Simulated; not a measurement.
**Run report: WTe2, single-point calculation**

System: WTe2 (P-6m2, 3 atoms in the cell).
Method: DFT PBE, scalar-relativistic, plane waves, PAW, PAW set soft_1, no spin polarisation.

The structure derives from a Materials Project entry. Figures and captions count atoms from 1; the log counts them from 0 in places.

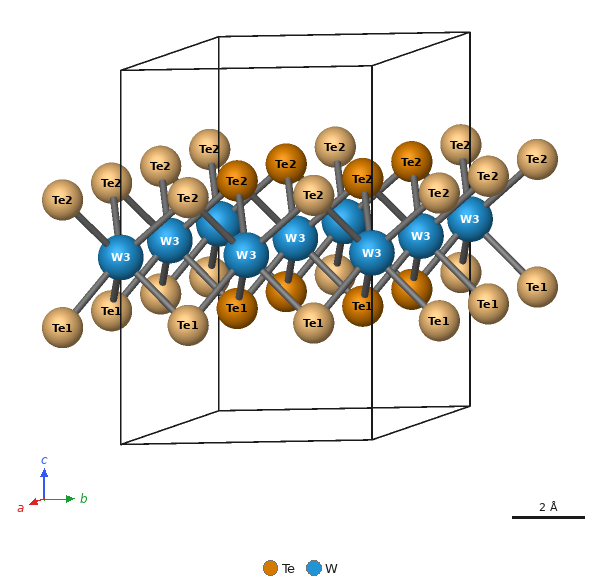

Fig. 1: The structure as given in the input (ball-and-stick view of the 2 × 2 repeat of the cell, with the vacuum cut short, seen slightly off an axis; neighbours outside the cell are drawn fainter; atoms are numbered from 1 in the order of the input). Near neighbours in the crystal (not all of them lie inside the picture): Te has 3 W at 2.74 Å; W has 6 Te at 2.74 Å.

The input:
```yaml
crystal:
  lattice:
    - [3.5583259647, 0.0, 0.0]
    - [-1.7791629824, 3.0816006804, 0.0]
    - [0.0, 0.0, 17.3713323772]
  atoms:
    - { symbol: Te, position: [0.3333333333, 0.6666666667, 0.8955813639] }
    - { symbol: Te, position: [0.3333333333, 0.6666666667, 0.1044186361] }
    - { symbol: W, position: [0.0, 0.0, 0.0] }
basis:
  ecutwfc: 420
kpoints:
  mp_grid: { grid: [9, 9, 2] }
hamiltonian:
  xc: pbe
  pseudopotentials: { kind: paw, paw: { folder: soft_1 } }
scf:
  occupations: { method: gaussian, width: 0.05 }
output:
  forces: true
  stress: true
  eigenvalues: true
  write_density: true
  write_potential: true
  elf: true
  volumetric_format: npy
```

Command:
```bash
dft run input.yaml --threads 1 --pin off --max-ram 2048MiB --backend cpu --events-out ev --progress --plain --runs-dir out
```

What the program printed:
```
Engine: dft, aarch64-unknown-linux-gnu
Pseudopotentials: kind: paw
Pseudopotential: Te, paw, valence charge 16, recommended cutoff 420 eV (normal), [file]
Pseudopotential: W, paw, valence charge 14, recommended cutoff 420 eV (normal), [file]
Functional definition: PBE
  parameter kappa = 0.804
  parameter beta = 0.06672455060314922
  exchange = pbe_x(kappa = kappa, mu = beta*pi^2/3)
  correlation = pbe_c(beta = beta)
Crystal: 3 atoms, lattice volume = 190.483 Å³
Basis set: ecut = 420 eV, 3665 PW (Γ), exchange–correlation on 48×48×240 points (8 copies of the dense FFT grid, shifted against one another)
Bands: 28, of which v1, the nominal top of the filled ones, is band 23 counted from 1 (22 counted from 0)
Symmetry: 12 space group operations
Space group: P-6m2 (ITA 187), of the structure as read, at distance tolerance 5.8e-5 Å
k-points: 24 of 162 (time reversal used)
Non-local potential: Te, projectors of the file, l = 0: 2, l = 1: 2, l = 2: 2, l = 3: 1
Non-local potential: W, projectors of the file, l = 0: 3, l = 1: 2, l = 2: 2, l = 3: 1
PAW form: soft (Blöchl's): semilocal exchange-correlation on the pseudo side does not see the compensation charge
PAW one-centre angular grid: Te, 590 points (default); XC on 64 Gauss nodes
PAW one-centre angular grid: W, 590 points (default); XC on 64 Gauss nodes
Initial density: superposition of atomic densities (neutral atoms: chi_scale 0, normalization atom)
Initial wavefunctions: pseudopotential atomic-orbital guess
Functional: x = pbe(κ = 0.804, μ = 0.2195149727645171), c = pbe(β = 0.06672455060314922)
SCF iter   1: F=—  HF=-24346.591454 eV  |F-HF|=—  |Δ(HF+E_count)|=         —  Δρ=1.82e-2  dr2=2.10e0  ethr=3.10e-3  ⟨swp⟩=10.3  Hψ=3653  notcnv=0
preconditioner: auto → Resta (q_TF=auto, 2.153 Å⁻¹)  ε∞=3.3  [insulator: Δε(μ)=0.849 eV  Ē_g=7.569 eV  σ=0.050 eV  W_gap=1.00  n_scr=28 (ndim 8)  ℏωp=11.4 eV  f_vac=0.569  D(μ)=0.00/eV (n_scr^D=0)  ε∞_Penn≈3.3  vacuum switching on, ρ_ref=4.2e-3 e/Å³]
SCF iter   2: F=—  HF=-24346.319204 eV  |F-HF|=—  |Δ(HF+E_count)|=   2.72e-1  Δρ=1.39e-2  dr2=5.71e-1  ethr=3.10e-3  ⟨swp⟩=3.0  Hψ=1086  notcnv=0  defer=24
SCF iter   3: F=—  HF=-24346.248953 eV  |F-HF|=—  |Δ(HF+E_count)|=   7.03e-2  Δρ=6.15e-3  dr2=1.99e-1  ethr=1.24e-3  ⟨swp⟩=3.0  Hψ=955  notcnv=0  defer=24
SCF iter   4: F=—  HF=-24346.221779 eV  |F-HF|=—  |Δ(HF+E_count)|=   2.72e-2  Δρ=1.77e-3  dr2=6.36e-3  ethr=4.32e-4  ⟨swp⟩=2.4  Hψ=979  notcnv=0  defer=24
SCF iter   5: F=—  HF=-24346.221488 eV  |F-HF|=—  |Δ(HF+E_count)|=   2.92e-4  Δρ=3.96e-4  dr2=5.02e-4  ethr=1.38e-5  ⟨swp⟩=2.1  Hψ=865  notcnv=0  defer=24
SCF iter   6: F=—  HF=-24346.221615 eV  |F-HF|=—  |Δ(HF+E_count)|=   1.28e-4  Δρ=5.93e-5  dr2=1.51e-5  ethr=1.09e-6  ⟨swp⟩=2.0  Hψ=830  notcnv=0  defer=24
SCF iter   7: F=—  HF=-24346.221655 eV  |F-HF|=—  |Δ(HF+E_count)|=   3.94e-5  Δρ=2.26e-5  dr2=2.22e-6  ethr=3.28e-8  ⟨swp⟩=3.0  Hψ=1235  notcnv=0  defer=24
SCF iter   8: F=-24346.221654 eV  HF=-24346.221654 eV  |F-HF|=2.64e-9  |Δ(HF+E_count)|=   1.55e-7  Δρ=2.87e-6  dr2=3.21e-8  ethr=2.17e-10  ⟨swp⟩=17.8  Hψ=6034  notcnv=0
SCF 1 converged in 8 iterations: F = -24346.221654 eV  dr2 = 3.21e-8
  greatest PAW one-centre occupation: 0.999 electrons in one spin orbital (limit 2), on the W atom at site 2 (counted from 0), in its partial waves of l = 0
```

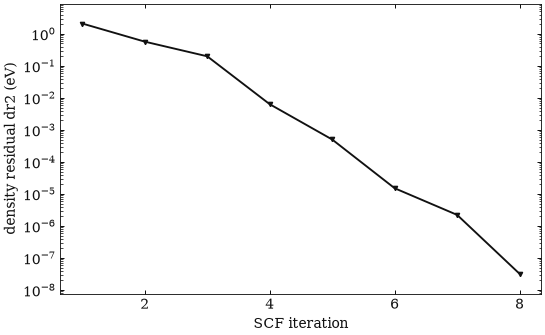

Fig. 2: Convergence of the self-consistent field: density residual dr2 against the SCF iteration. The residual falls at every step.

```
WARN: The output density's exchange-correlation potential varies sharply where the density is thin. Do not read a vacuum level from v_tot or v_xc, or from such a field of the output density. On a cell that repeats whose density bears no net charge and no dipole along the vacuum's axis use v_es (v_loc + v_h of the components); under efield.dipole_correction with no amplitude use v_es + v_field, which holds any external_charges[].barrier, or the levels of the report's work_function block, which leave it out; under a non-zero efield.amplitude the vacuum is tilted and has no level; on a cell that repeats and bears such a dipole with no correction it is tilted too, and efield.dipole_correction with no amplitude gives each side of its ramp a level where efield: is served; in a cell that repeats whose density bears a net charge (total_charge, or a fill off its count) it is curved and has none; of a slab under crystal.periodic whose density bears no net charge use v_es, which has a level on each side, short of where the two are joined; of another it falls or rises all the way out and has none; of a slab beside external_charges read slab_vacuum_level instead, which it has where they leave it neutral. The grid or the basis barely resolves most such structure, and the values can differ between equally converged runs; as a rule a tighter scf.convergence.dr2_threshold does not remove it. Where the density itself ripples (under the LDA too) a higher basis.ecutwfc lessens it. The files hold the spikes' plane waves up to the density's cutoff. Files: v_tot_of_output_density and the like, and their columns of v_z.tsv (output.write_potential); v_xc_of_output_density and the like, and their columns of v_comp_z.tsv (output.write_potential_components). Measured: with its Gaussian average of σ = 0.25 Å subtracted twice, the exchange-correlation potential is over 0.1 eV at 499 of the grid points where the equally averaged density (valence and model cores) is under 1e-3 e/Å³, and 0.882 eV at the most among them, at an averaged density of 6.1e-8 e/Å³. See output.write_potential in the manual, Limitations
SCF converged after 8 iterations
Free energy (F): -24346.221654 eV
Harris-Foulkes:  -24346.221654 eV  (|F-HF|=2.64e-9)
Internal energy: -24346.221654 eV  (E = F + TS)
E sigma→0 (E₀):  -24346.221654 eV
Fermi energy:    2.733667 eV
--- Per-component energies (eV) ---
  E_band       = -1088.934499
  E_kinetic    = 766.292864
  E_local      = -27098.734847  (includes V_loc(G=0)·N_el)
  E_nonlocal   = 108.104764
  E_hartree    = 13263.271265
  E_xc         = -511.552296
  E_vxc        = -433.944997  (∫ρ·V_xc dr)
  E_paw        = -17922.090247  (= ΣΔE_a)
  E_vpaw       = -957.187437  (= ΣTr[D̂ρ^β])
  E_aug_tail   = 0.000317  (compensation charges beyond the density's cutoff)
  E_ewald      = 7048.486527
  E_smearing   = -0.000000  (= −TS)
  E_closure    = 0.000000  (closes the sum)
  Σ components = -24346.221654   (vs F -24346.221654, Δ=0.00e0)
--- Forces (eV/Å), atoms counted from 1 ---
  atom   1  Te    -0.00000000     0.00000000     0.00058433
  atom   2  Te    -0.00000000     0.00000000    -0.00058433
  atom   3  W      0.00000000     0.00000000    -0.00000000
  max |Σ_I F_I| component: 1.02e-16 eV/Å
--- Stress (GPa, compression-positive) ---
       -0.000912       0.000000       0.000000
        0.000000      -0.000912       0.000000
        0.000000       0.000000      -0.001949
  P = ⅓ Tr σ = -0.0013 GPa (-0.013 kbar)
--- Band table (eV; the first three rows and the last of 24) ---
  k-point 0: bands = ["-71.7157", "-35.9314", "-35.9174", "-35.9174", "-34.4106", "-34.4106", "-34.4001", "-34.4001", "-34.3493", "-34.3493", "-34.3386", "-34.3377", "-34.3377", "-34.3298", "-10.7817", "-9.6231", "-3.3596", "0.2325", "0.3869", "0.3869", "1.2910", "1.2910", "1.6916", "5.2350", "5.2350", "5.5002", "5.5002", "6.0457"]
  k-point 1: bands = ["-71.7157", "-35.9314", "-35.9174", "-35.9174", "-34.4106", "-34.4106", "-34.4001", "-34.4001", "-34.3493", "-34.3493", "-34.3386", "-34.3377", "-34.3377", "-34.3298", "-10.7817", "-9.6231", "-3.3596", "0.2325", "0.3869", "0.3869", "1.2910", "1.2910", "1.6916", "5.2350", "5.2350", "5.5002", "5.5002", "6.1510"]
  k-point 2: bands = ["-71.7154", "-35.9334", "-35.9271", "-35.9204", "-34.4085", "-34.4084", "-34.4012", "-34.3987", "-34.3496", "-34.3475", "-34.3411", "-34.3367", "-34.3354", "-34.3286", "-10.6059", "-9.5092", "-3.1574", "-0.0713", "-0.0226", "0.5296", "1.0455", "1.2805", "1.6645", "4.6534", "4.7168", "5.1703", "5.4318", "6.3754"]
  k-point 23: bands = ["-71.7124", "-35.9842", "-35.9722", "-35.9500", "-34.4006", "-34.3994", "-34.3975", "-34.3872", "-34.3552", "-34.3546", "-34.3278", "-34.3226", "-34.3224", "-34.3189", "-8.3691", "-8.1206", "-2.7680", "-2.4937", "-1.8381", "-0.9929", "-0.9756", "0.3120", "2.2031", "3.2642", "4.2783", "5.0180", "6.4197", "6.6309"]
```

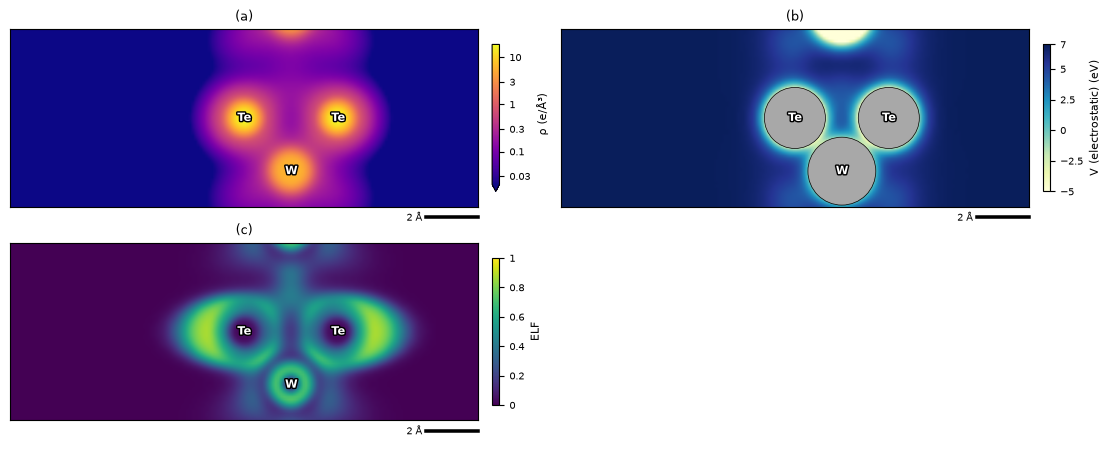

Fig. 3: (a) valence pseudo-density; (b) electrostatic potential (local pseudopotential plus Hartree) felt by an electron; (c) electron localisation function on the (110) plane of the conventional cell. Grey discs, where drawn, cover atomic cores. Atoms in the plane: Te and W. Te–W (2.74 Å): the density is about 0.47 e/Å³ at the midpoint; the ELF is about 0.60 at the midpoint. The density dies away to nearly zero in the voids. The strong features right at W lie inside the PAW spheres (semicore, d or f shells) and say nothing about bonding. Outside the cores the potential energy rises away from the atoms and is highest about 3.2 Å from the nearest atoms; outside the discs it spans about 11 eV, and its zero is arbitrary. In a PAW calculation such maps are meaningful between the atoms, not at the nuclei.

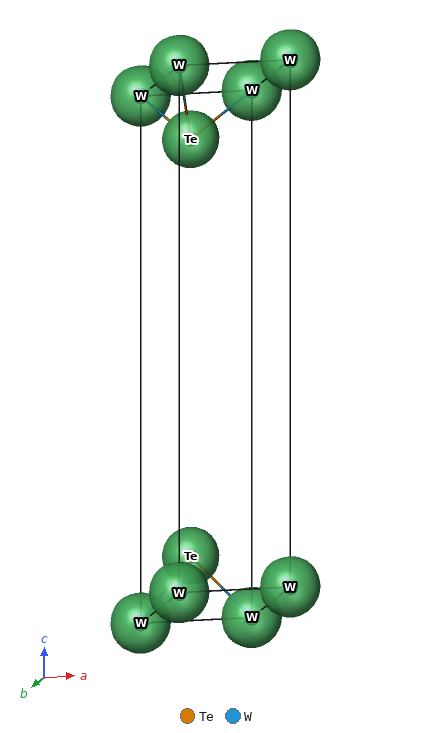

Fig. 4: Isosurface of the valence pseudo-density at 0.8 e/Å³ (green), seen at an oblique angle. Sticks mark near contacts. The outline is the cell set on symmetry axes. At this value the density breaks into separate islands; it holds about 65 % of the electrons treated as valence (semicore included). It is pinched off along the Te–W (2.74 Å) contacts. On the grid the lowest density along these lines, outside the cores, is 0.46 e/Å³ (Te–W, 2.74 Å).

Key numbers:

| quantity | value |
| --- | --- |
| outcome | converged |
| space group (tolerance 0.01 Å) | P-6m2 (187) |
| electrons treated | 46 |
| free energy | −24346.2217 eV |
| Fermi energy | 2.734 eV |
| gap on the k-point mesh | 1.06 eV |
| pressure | 0.00 GPa |
| largest force (length of the vector) | 0.001 eV/Å |
| hardware | 1 thread of Arm Neoverse N1, 98 GiB of memory available, shared host |
| wall time | 26 s |
| peak memory | 0.4 GiB |

Remarks:

The program warns: the exchange-correlation potential is rough where the density is thin. Spin–orbit coupling is left out, which matters for W.
